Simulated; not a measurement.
# H_O in GaBO3 (R-3c), charge −1

Aim: the structure, spin and electronic states of H_O in GaBO3 (R-3c) with charge −1. The model is a cell of 80 host atoms with 1 O taken out and 1 H put in.

Method: plane-wave PAW DFT, PBEsol; relaxation and single points of a defect supercell at fixed charge in a uniform background.

**1. Starting point**

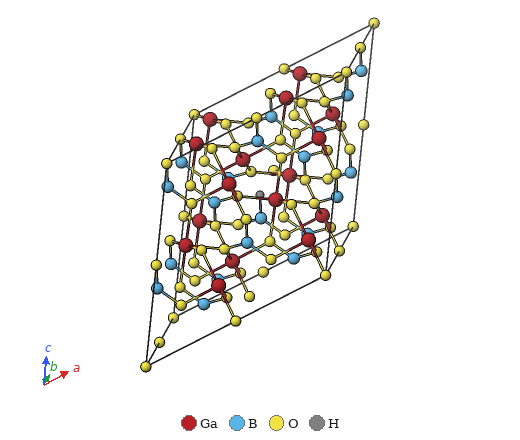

The cell as given, slightly off an axis (gallium red, boron blue, oxygen yellow, hydrogen grey). Bonds to atoms that aren't drawn are left out. Some periodic images of atoms are drawn too.

The cell holds 80 atoms: 16 Ga, 16 B, 47 O and 1 H. Its edges and angles: a = 10.832 Å, b = 10.832 Å, c = 10.832 Å, α = 50.1°, β = 50.1°, γ = 50.1°. It derives from GaBO3 (space group R-3c). Nearest the centre at fractional (0.625, 0.474, 0.276): H46 at 0.00 Å, B63 at 1.38 Å, Ga72 at 1.99 Å, Ga41 at 1.99 Å, O77 at 2.39 Å, O25 at 2.39 Å, O68 at 2.75 Å, O28 at 2.75 Å. The cell carries charge −1.

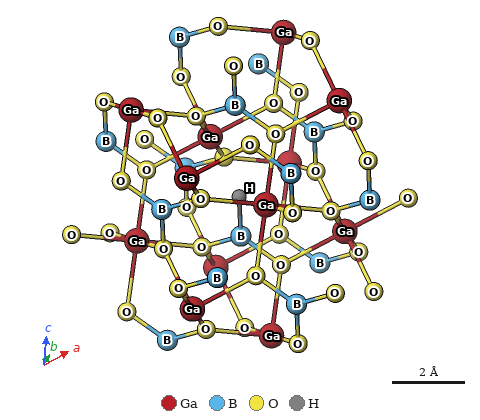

The atoms within 5 Å of the centre.

Screening for the image-charge correction: ε∞ = (3.90, 3.90, 3.48), ε0 = (10.39, 10.39, 11.08), from a response run on this crystal (DFPT, PBEsol) at that run's own cell.

The cell's shortest repeat is 9.2 Å.

**2. Relaxation, PBEsol**

Random displacements of about 0.05 Å break the site symmetry at the start, so that the relaxation can reach a distorted minimum if there is one. Forces are taken at the zone centre alone. The cell holds 1 electron more than the neutral one, with a uniform background that keeps it neutral on the whole.

The input, qm1.relax_smeared/input.yaml:

```yaml
crystal:
  lattice:
    - [4.58490462, 2.64709591, 9.44984534]
    - [-4.58490462, 2.64709591, 9.44984534]
    - [0.0, -5.29419183, 9.44984534]
  atoms:
    - { symbol: Ga, position: [0.25, 0.25, 0.25] }
    - { symbol: Ga, position: [0.0, 0.0, 0.0] }
    - { symbol: B, position: [0.125, 0.125, 0.125] }
    - { symbol: B, position: [0.375, 0.375, 0.375] }
    - { symbol: O, position: [0.47446154, 0.27553846, 0.125] }
    - { symbol: O, position: [0.125, 0.47446154, 0.27553846] }
    - { symbol: O, position: [0.27553846, 0.125, 0.47446154] }
    - { symbol: O, position: [0.375, 0.02553846, 0.22446154] }
    - { symbol: O, position: [0.22446154, 0.375, 0.02553846] }
    - { symbol: O, position: [0.02553846, 0.22446154, 0.375] }
    - { symbol: Ga, position: [0.25, 0.25, 0.75] }
    - { symbol: Ga, position: [0.0, 0.0, 0.5] }
    - { symbol: B, position: [0.125, 0.125, 0.625] }
    - { symbol: B, position: [0.375, 0.375, 0.875] }
    - { symbol: O, position: [0.47446154, 0.27553846, 0.625] }
    - { symbol: O, position: [0.125, 0.47446154, 0.77553846] }
    - { symbol: O, position: [0.27553846, 0.125, 0.97446154] }
    - { symbol: O, position: [0.375, 0.02553846, 0.72446154] }
    - { symbol: O, position: [0.22446154, 0.375, 0.52553846] }
    - { symbol: O, position: [0.02553846, 0.22446154, 0.875] }
    - { symbol: Ga, position: [0.25, 0.75, 0.25] }
    - { symbol: Ga, position: [0.0, 0.5, 0.0] }
    - { symbol: B, position: [0.125, 0.625, 0.125] }
    - { symbol: B, position: [0.375, 0.875, 0.375] }
    - { symbol: O, position: [0.47446154, 0.77553846, 0.125] }
    - { symbol: O, position: [0.125, 0.97446154, 0.27553846] }
    - { symbol: O, position: [0.27553846, 0.625, 0.47446154] }
    - { symbol: O, position: [0.375, 0.52553846, 0.22446154] }
    - { symbol: O, position: [0.22446154, 0.875, 0.02553846] }
    - { symbol: O, position: [0.02553846, 0.72446154, 0.375] }
    - { symbol: Ga, position: [0.25, 0.75, 0.75] }
    - { symbol: Ga, position: [0.0, 0.5, 0.5] }
    - { symbol: B, position: [0.125, 0.625, 0.625] }
    - { symbol: B, position: [0.375, 0.875, 0.875] }
    - { symbol: O, position: [0.47446154, 0.77553846, 0.625] }
    - { symbol: O, position: [0.125, 0.97446154, 0.77553846] }
    - { symbol: O, position: [0.27553846, 0.625, 0.97446154] }
    - { symbol: O, position: [0.375, 0.52553846, 0.72446154] }
    - { symbol: O, position: [0.22446154, 0.875, 0.52553846] }
    - { symbol: O, position: [0.02553846, 0.72446154, 0.875] }
    - { symbol: Ga, position: [0.75, 0.25, 0.25] }
    - { symbol: Ga, position: [0.5, 0.0, 0.0] }
    - { symbol: B, position: [0.625, 0.125, 0.125] }
    - { symbol: B, position: [0.875, 0.375, 0.375] }
    - { symbol: O, position: [0.97446154, 0.27553846, 0.125] }
    - { symbol: H, position: [0.625, 0.47446154, 0.27553846] }
    - { symbol: O, position: [0.77553846, 0.125, 0.47446154] }
    - { symbol: O, position: [0.875, 0.02553846, 0.22446154] }
    - { symbol: O, position: [0.72446154, 0.375, 0.02553846] }
    - { symbol: O, position: [0.52553846, 0.22446154, 0.375] }
    - { symbol: Ga, position: [0.75, 0.25, 0.75] }
    - { symbol: Ga, position: [0.5, 0.0, 0.5] }
    - { symbol: B, position: [0.625, 0.125, 0.625] }
    - { symbol: B, position: [0.875, 0.375, 0.875] }
    - { symbol: O, position: [0.97446154, 0.27553846, 0.625] }
    - { symbol: O, position: [0.625, 0.47446154, 0.77553846] }
    - { symbol: O, position: [0.77553846, 0.125, 0.97446154] }
    - { symbol: O, position: [0.875, 0.02553846, 0.72446154] }
    - { symbol: O, position: [0.72446154, 0.375, 0.52553846] }
    - { symbol: O, position: [0.52553846, 0.22446154, 0.875] }
    - { symbol: Ga, position: [0.75, 0.75, 0.25] }
    - { symbol: Ga, position: [0.5, 0.5, 0.0] }
    - { symbol: B, position: [0.625, 0.625, 0.125] }
    - { symbol: B, position: [0.875, 0.875, 0.375] }
    - { symbol: O, position: [0.97446154, 0.77553846, 0.125] }
    - { symbol: O, position: [0.625, 0.97446154, 0.27553846] }
    - { symbol: O, position: [0.77553846, 0.625, 0.47446154] }
    - { symbol: O, position: [0.875, 0.52553846, 0.22446154] }
    - { symbol: O, position: [0.72446154, 0.875, 0.02553846] }
    - { symbol: O, position: [0.52553846, 0.72446154, 0.375] }
    - { symbol: Ga, position: [0.75, 0.75, 0.75] }
    - { symbol: Ga, position: [0.5, 0.5, 0.5] }
    - { symbol: B, position: [0.625, 0.625, 0.625] }
    - { symbol: B, position: [0.875, 0.875, 0.875] }
    - { symbol: O, position: [0.97446154, 0.77553846, 0.625] }
    - { symbol: O, position: [0.625, 0.97446154, 0.77553846] }
    - { symbol: O, position: [0.77553846, 0.625, 0.97446154] }
    - { symbol: O, position: [0.875, 0.52553846, 0.72446154] }
    - { symbol: O, position: [0.72446154, 0.875, 0.52553846] }
    - { symbol: O, position: [0.52553846, 0.72446154, 0.875] }
  host:
    repeats: [2, 2, 2]
    atoms:
      - { symbol: Ga, position: [0.5, 0.5, 0.5] }
      - { symbol: Ga, position: [0.0, 0.0, 0.0] }
      # ... 8 more atoms of the perfect host
total_charge: -1
basis:
  ecutwfc: 420
  xc_grid: 2
hamiltonian:
  xc: pbesol
kpoints:
  mp_grid: { grid: [1, 1, 1] }
scf:
  occupations: { method: fermi_dirac, width: 0.01 }
  max_iter: 60
output:
  forces: true
  charged_corrections:
    epsilon: [3.9, 3.9, 3.48]
    static_epsilon: [10.39, 10.39, 11.08]
    defect_position: [0.625, 0.474462, 0.275538]
relax:
  f_tol: 0.01
  max_steps: 80
  random_displacement: { amplitude: 0.05, seed: 3139 }
checkpoint:
  write: "../qm1.relax_smeared.run"
  compress: false
  write_wavefunctions: true
  write_every: 100000
```

The run is started by

```console
dft run input.yaml --threads 4 --pin off --max-ram 7536MiB --backend cpu --events-out ev --progress --plain --runs-dir out
```

Numbers of over 12 decimals in the logs are rounded to 6 here.

The log of the run:

```text
[... repeated set-up lines and file paths are left out, and long positions are rounded to six places ...]
Engine: dft, aarch64-unknown-linux-gnu
Pseudopotentials: kind: paw
Pseudopotential: Ga, paw, valence charge 13, recommended cutoff 420 eV (normal), Ga.paw
Pseudopotential: B, paw, valence charge 3, recommended cutoff 420 eV (normal), B.paw
Pseudopotential: O, paw, valence charge 6, recommended cutoff 420 eV (normal), O.paw
Pseudopotential: H, paw, valence charge 1, recommended cutoff 420 eV (normal), H.paw
Functional definition: PBEsol
  exchange = pbesol_x
  correlation = pbesol_c
Crystal: 80 atoms, lattice volume = 688.139 Å³
Basis set: ecut = 420 eV, 13447 PW (Γ), exchange–correlation on 150×150×150 points (8 copies of the dense FFT grid, shifted against one another)
Bands: 350, of which v1, the nominal top of the filled ones, is band 270 counted from 1 (269 counted from 0)
Symmetry: 1 space group operations
k-points: 1
Non-local potential: Ga, projectors of the file, l = 0: 2, l = 1: 2, l = 2: 3, l = 3: 1
Non-local potential: B, projectors of the file, l = 0: 2, l = 1: 2, l = 2: 1
Non-local potential: O, projectors of the file, l = 0: 2, l = 1: 2, l = 2: 1
Non-local potential: H, projectors of the file, l = 0: 2, l = 1: 1
PAW form: soft (Blöchl's): semilocal exchange-correlation on the pseudo side does not see the compensation charge
PAW frozen core: Ga, regenerated for the run's functional, and the local potential with it (the file was generated under x = pbe(κ = 0.804, μ = 0.219515), c = pbe(β = 0.066725))
PAW frozen core: B, regenerated for the run's functional, and the local potential with it (the file was generated under x = pbe(κ = 0.804, μ = 0.219515), c = pbe(β = 0.066725))
PAW frozen core: O, regenerated for the run's functional, and the local potential with it (the file was generated under x = pbe(κ = 0.804, μ = 0.219515), c = pbe(β = 0.066725))
PAW one-centre angular grid: Ga, 590 points (default); XC on 64 Gauss nodes
PAW one-centre angular grid: B, 110 points (default); XC on 64 Gauss nodes
PAW one-centre angular grid: O, 110 points (default); XC on 64 Gauss nodes
PAW one-centre angular grid: H, 110 points (default); XC on 64 Gauss nodes
Initial density: superposition of atomic densities (neutral atoms scaled as one to the charged cell's electrons: chi_scale 0, normalization atom), corrected by the library's trained network
Initial wavefunctions: pseudopotential atomic-orbital guess
Functional: x = pbesol(κ = 0.804, μ = 0.123457), c = pbesol(β = 0.046)
SCF iter   1: F=—  HF=-88744.385498 eV  |F-HF|=—  |Δ(HF+E_count)|=         —  Δρ=2.42e-2  dr2=4.95e0  ethr=1.77e-3  ⟨swp⟩=6.0  Hψ=1370  notcnv=0  defer=21
preconditioner: auto → Resta (q_TF=auto, 2.620 Å⁻¹)  ε∞=4.4  [insulator: Δε(μ)=0.129 eV  Ē_g=17.950 eV  σ=0.010 eV  W_gap=1.00  n_scr=210 (ndim 8)  ℏωp=32.9 eV  f_vac=0.000  D(μ)=0.64/eV (n_scr^D=0)  ε∞_Penn≈4.4]
SCF iter   2: F=—  HF=-88743.731951 eV  |F-HF|=—  |Δ(HF+E_count)|=   6.54e-1  Δρ=9.37e-3  dr2=8.35e-1  ethr=9.17e-4  ⟨swp⟩=2.0  Hψ=408  notcnv=0  defer=74
SCF iter   3: F=—  HF=-88743.571678 eV  |F-HF|=—  |Δ(HF+E_count)|=   1.60e-1  Δρ=4.80e-3  dr2=1.97e-1  ethr=1.55e-4  ⟨swp⟩=2.0  Hψ=481  notcnv=0  defer=74
SCF iter   4: F=—  HF=-88743.571724 eV  |F-HF|=—  |Δ(HF+E_count)|=   4.60e-5  Δρ=7.62e-3  dr2=1.21e0  ethr=3.64e-5  ⟨swp⟩=4.0  Hψ=508  notcnv=0  defer=74  recentre
SCF iter   5: F=—  HF=-88743.544249 eV  |F-HF|=—  |Δ(HF+E_count)|=   2.75e-2  Δρ=2.38e-3  dr2=8.92e-2  ethr=3.64e-5  ⟨swp⟩=2.0  Hψ=458  notcnv=0  defer=74
SCF iter   6: F=—  HF=-88743.536959 eV  |F-HF|=—  |Δ(HF+E_count)|=   7.29e-3  Δρ=1.15e-3  dr2=2.46e-2  ethr=1.65e-5  ⟨swp⟩=2.0  Hψ=283  notcnv=0  defer=74
SCF iter   7: F=—  HF=-88743.535566 eV  |F-HF|=—  |Δ(HF+E_count)|=   1.39e-3  Δρ=4.10e-4  dr2=3.16e-3  ethr=4.55e-6  ⟨swp⟩=2.0  Hψ=279  notcnv=0  defer=74
SCF iter   8: F=—  HF=-88743.535463 eV  |F-HF|=—  |Δ(HF+E_count)|=   1.04e-4  Δρ=2.56e-4  dr2=1.22e-3  ethr=5.84e-7  ⟨swp⟩=2.0  Hψ=500  notcnv=0  defer=74
SCF iter   9: F=—  HF=-88743.536598 eV  |F-HF|=—  |Δ(HF+E_count)|=   1.14e-3  Δρ=9.12e-5  dr2=1.79e-4  ethr=2.26e-7  ⟨swp⟩=1.0  Hψ=350  notcnv=0  defer=74
SCF iter  10: F=—  HF=-88743.536589 eV  |F-HF|=—  |Δ(HF+E_count)|=   9.57e-6  Δρ=1.84e-5  dr2=4.79e-6  ethr=3.31e-8  ⟨swp⟩=2.0  Hψ=498  notcnv=0  defer=74
SCF iter  11: F=-88743.536588 eV  HF=-88743.536588 eV  |F-HF|=7.07e-7  |Δ(HF+E_count)|=   2.63e-7  Δρ=6.92e-6  dr2=8.20e-7  ethr=4.63e-10  ⟨swp⟩=3.0  Hψ=876  notcnv=0
SCF 1 converged in 11 iterations: F = -88743.536588 eV  dr2 = 8.20e-7
  greatest PAW one-centre occupation: 0.998 electrons in one spin orbital (limit 2), on the Ga atom at site 70 (counted from 0), in its partial waves of l = 2
relax step   1: F+E_penalty+E_count = -88743.53658756 eV  Δ(F+E_penalty+E_count) = +0.000e0 eV  max|allowed force component| = 3.381e0 eV/Å  Δτ_max = 0.0000 Å  (11 SCF iters, dr2 threshold 2.50e-6 eV, accepted)
[...]
relax step   2: F+E_penalty+E_count = -88745.54407554 eV  Δ(F+E_penalty+E_count) = -2.007e0 eV  max|allowed force component| = 1.550e0 eV/Å  Δτ_max = 0.1929 Å  (6 SCF iters, dr2 threshold 1.00e-4 eV, accepted)
[...]
relax step  15: F+E_penalty+E_count = -88746.83233453 eV  Δ(F+E_penalty+E_count) = -9.018e-2 eV  max|allowed force component| = 2.923e-1 eV/Å  Δτ_max = 0.0771 Å  (6 SCF iters, dr2 threshold 1.00e-4 eV, accepted)
relax step  16: F+E_penalty+E_count = -88746.85140336 eV  Δ(F+E_penalty+E_count) = -1.907e-2 eV  max|allowed force component| = 2.049e-1 eV/Å  Δτ_max = 0.0300 Å  (6 SCF iters, dr2 threshold 6.37e-6 eV, accepted)
relax step  17: F+E_penalty+E_count = -88746.85918407 eV  Δ(F+E_penalty+E_count) = -7.781e-3 eV  max|allowed force component| = 8.046e-2 eV/Å  Δτ_max = 0.0134 Å  (6 SCF iters, dr2 threshold 3.13e-6 eV, accepted)
relax step  18: F+E_penalty+E_count = -88746.86085834 eV  Δ(F+E_penalty+E_count) = -1.674e-3 eV  max|allowed force component| = 6.454e-2 eV/Å  Δτ_max = 0.0148 Å  (6 SCF iters, dr2 threshold 9.99e-7 eV, accepted)
relax step  19: F+E_penalty+E_count = -88746.86223504 eV  Δ(F+E_penalty+E_count) = -1.377e-3 eV  max|allowed force component| = 4.742e-2 eV/Å  Δτ_max = 0.0186 Å  (6 SCF iters, dr2 threshold 6.42e-7 eV, accepted)
relax step  20: F+E_penalty+E_count = -88746.86372886 eV  Δ(F+E_penalty+E_count) = -1.494e-3 eV  max|allowed force component| = 3.154e-2 eV/Å  Δτ_max = 0.0371 Å  (6 SCF iters, dr2 threshold 1.21e-6 eV, accepted)
relax step  21: F+E_penalty+E_count = -88746.86437187 eV  Δ(F+E_penalty+E_count) = -6.430e-4 eV  max|allowed force component| = 2.134e-2 eV/Å  Δτ_max = 0.0199 Å  (6 SCF iters, dr2 threshold 4.40e-7 eV, accepted)
relax step  22: F+E_penalty+E_count = -88746.86458537 eV  Δ(F+E_penalty+E_count) = -2.135e-4 eV  max|allowed force component| = 1.459e-2 eV/Å  Δτ_max = 0.0149 Å  (6 SCF iters, dr2 threshold 2.01e-7 eV, accepted)
relax step  23: F+E_penalty+E_count = -88746.86463432 eV  Δ(F+E_penalty+E_count) = -4.895e-5 eV  max|allowed force component| = 1.109e-2 eV/Å  Δτ_max = 0.0031 Å  (6 SCF iters, accepted)
[...]
relax step  24: F+E_penalty+E_count = -88746.86467251 eV  Δ(F+E_penalty+E_count) = -3.818e-5 eV  max|allowed force component| = 6.503e-3 eV/Å  Δτ_max = 0.0052 Å  (6 SCF iters, accepted)
NSCF: frozen V_eff on 1 k-points
the band table was solved once a step of the walk had ended and its energy, with any forces and stress, was formed, with the checks that follow a solve (1291 applications of the Hamiltonian). They found nothing against the state; [...]
SCF converged after 6 iterations
Free energy (F): -88746.864673 eV
Harris-Foulkes:  -88746.864673 eV  (|F-HF|=1.05e-9)
Internal energy: -88746.864673 eV  (E = F + TS)
E sigma→0 (E₀):  -88746.864673 eV
Fermi energy:    10.920720 eV
--- Per-component energies (eV) ---
  E_band       = -592.915966
  E_kinetic    = 10964.720319
  E_local      = -44272.282288  (includes V_loc(G=0)·N_el)
  E_nonlocal   = 9438.678429
  E_hartree    = 18910.981806
  E_xc         = -5011.288916
  E_vxc        = -5914.835665  (∫ρ·V_xc dr)
  E_paw        = -39764.570734  (= ΣΔE_a)
  E_vpaw       = -8631.276068  (= ΣTr[D̂ρ^β])
  E_aug_tail   = 0.115260  (compensation charges beyond the density's cutoff)
  E_ewald      = -39028.920099
  E_core_change = 15.701552  (= ΣΔE_core)
  E_smearing   = -0.000000  (= −TS)
  E_closure    = -0.000000  (closes the sum)
  E_deformation_potential = -16.979374  (in the stress; not in F)
  Σ components = -88746.864673   (vs F -88746.864673, Δ=0.00e0)
--- Forces (eV/Å), atoms counted from 1 ---
  atom   1  Ga    -0.00118904     0.00019363     0.00134951
  atom   2  Ga    -0.00004283     0.00019052    -0.00031435
  [... 22 atoms left out ...]
  atom  25  O     -0.00394457    -0.00198453    -0.00391229
  [... 1 atom left out ...]
  atom  27  O     -0.00070625     0.00029075     0.00048465
  atom  28  O     -0.00182156     0.00093391     0.00125018
  [... 12 atoms left out ...]
  atom  41  Ga    -0.00200790    -0.00167764     0.00439269
  [... 3 atoms left out ...]
  atom  45  O      0.00073493    -0.00071338    -0.00075075
  atom  46  H     -0.00316002     0.00276701     0.00650358
  [... 16 atoms left out ...]
  atom  63  B      0.00293837    -0.00365492    -0.00046320
  [... 4 atoms left out ...]
  atom  68  O     -0.00029363    -0.00050081     0.00125335
  [... 3 atoms left out ...]
  atom  72  Ga     0.00317027     0.00062386    -0.00269929
  [... 4 atoms left out ...]
  atom  77  O     -0.00091323    -0.00050462    -0.00327422
  [... 3 atoms left out ...]
  max |Σ_I F_I| component: 3.77e-5 eV/Å
--- Charged-cell corrections in eV (Makov–Payne, q = -1.000 e, ε = [10.390, 10.390, 11.080]) ---
  F (periodic)     = -88746.864673  (uncorrected; the corrections below are reported, never added to it)
  E_corr1          = +0.220341  (monopole, q²α_M/2ε̄L, of the cell on which ε is isotropic)
  F Makov-Payne    = -88746.644332  (F + E_corr1; no measured alignment; for a localised charge, not one spread in a band: unchecked)
  no potential alignment in this run, which stands beside a crystal: run the host's input off dft write-host-input, and read the two finished runs by dft place-levels (neither reads a slab, a wire or a sheet, whose cell leaves a vacuum)
--- Band table (eV) ---
  k-point 0: bands = ["-12.4667", "-11.8348", "-11.7657", "-11.5761", [... 342 left out ...] "20.2743", "20.5282", "20.5928", "20.7984"]
--- Relaxed structure (24 steps of the walk, 23 accepted, 0 SCFs on fresh bases) ---
  F+E_penalty+E_count = -88746.86467251 eV   max|allowed force component| = 6.503e-3 eV/Å
  atoms:
    - { symbol: Ga, position: [0.251862, 0.254137, 0.243564] }
    - { symbol: Ga, position: [0.003213, -0.000225, -0.003962] }
    [... 22 atoms left out ...]
    - { symbol: O, position: [0.470541, 0.766958, 0.135507] }
    [... 1 atom left out ...]
    - { symbol: O, position: [0.267734, 0.629082, 0.473583] }
    - { symbol: O, position: [0.370909, 0.523337, 0.225621] }
    [... 12 atoms left out ...]
    - { symbol: Ga, position: [0.751916, 0.244279, 0.243235] }
    [... 3 atoms left out ...]
    - { symbol: O, position: [0.970888, 0.276811, 0.125518] }
    - { symbol: H, position: [0.613499, 0.462608, 0.206960] }
    [... 16 atoms left out ...]
    - { symbol: B, position: [0.619619, 0.604134, 0.161702] }
    [... 4 atoms left out ...]
    - { symbol: O, position: [0.880665, 0.526234, 0.226843] }
    [... 3 atoms left out ...]
    - { symbol: Ga, position: [0.526596, 0.518286, 0.453475] }
    [... 4 atoms left out ...]
    - { symbol: O, position: [0.772169, 0.618551, 0.998099] }
    [... 3 atoms left out ...]
```

Wall time 2.2 min (4 threads of Arm Neoverse V2, shared host); peak memory 1.3 GiB; 8 min of CPU time.

Step by step (22 of 24):

```csv
step,energy less that of the first step (eV),largest force component (eV/Å)
1,0.0000,3.3806
2,-2.0075,1.5496
3,-2.5137,0.8349
4,-2.7432,0.5480
5,-2.5710,0.8950
6,-2.7844,0.0541
8,-2.7921,0.0758
9,-2.8144,0.2911
10,-2.8455,0.5156
11,-2.8976,1.0020
12,-2.9835,1.1791
13,-3.0605,1.4408
14,-3.2056,1.0704
15,-3.2957,0.2923
16,-3.3148,0.2049
17,-3.3226,0.0805
19,-3.3256,0.0474
20,-3.3271,0.0315
21,-3.3278,0.0213
22,-3.3280,0.0146
23,-3.3280,0.0111
24,-3.3281,0.0065
```

Relaxation step 5 was tried and not accepted.

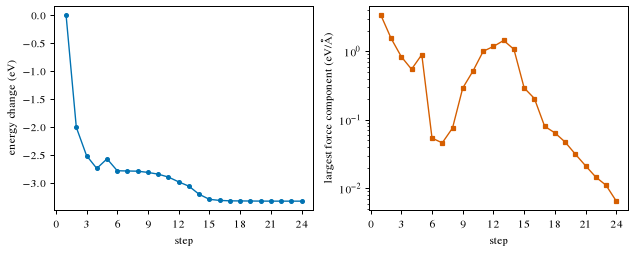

Energy and largest force along the relaxation.

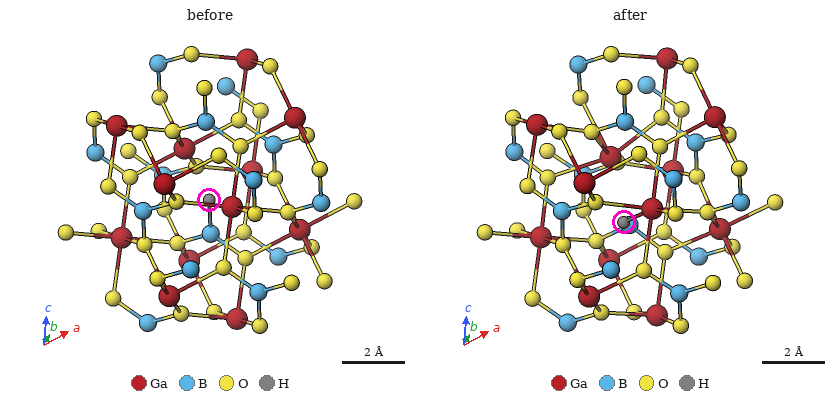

Before and after: the atoms that start within 5 Å of the centre. H46, which moves most, is ringed if it is among them.

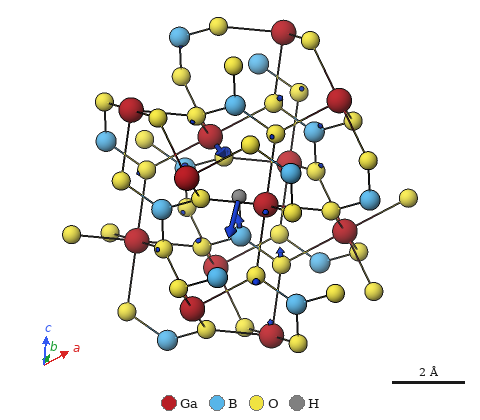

Displacements in the relaxation from the typed sites near the centre, exaggerated, the mean shift taken out; the longest in the cell stands for 0.92 Å.

The atoms that moved most (Å, from the sites as typed, ahead of the random displacement, the mean shift of all atoms taken out):

```csv
atom,dx,dy,dz,length
H46,0.002,0.294,-0.869,0.917
Ga72,0.038,0.358,-0.015,0.360
B63,0.071,-0.271,0.099,0.297
O70,-0.096,0.015,0.262,0.279
O77,0.014,-0.159,0.131,0.206
O49,0.058,0.025,-0.143,0.156
Ga71,0.018,-0.106,0.075,0.131
O59,0.036,0.012,0.121,0.127
```

The largest force component ends at 0.0065 eV/Å, within the tolerance of 0.01 eV/Å. The energy fell by 3.33 eV, counted from the randomly displaced start.

Neighbours of H46 at the end:

```csv
atom,distance (Å)
B63,1.311
Ga41,1.734
O28,2.156
O49,2.175
O77,2.181
O25,2.362
O50,2.436
B4,2.440
```

[end of part 1 of 2]

[Logs are printed without paths, hosts, clocks, repeated set-up lines and the standing remarks that a program may print on its own settings, such as how far it seeks lower states.]

[Hosts, paths, dates, database ids (printed as entryN), source tags and the programs' standing remarks are cut or masked in the printed files.]

[A defect's name tells the site on which it was built; relaxed atoms can leave that site.]

[For some hosts the program warned that the k-mesh of the response run may be too coarse for force constants and the static dielectric constant; such warnings are not shown here.]
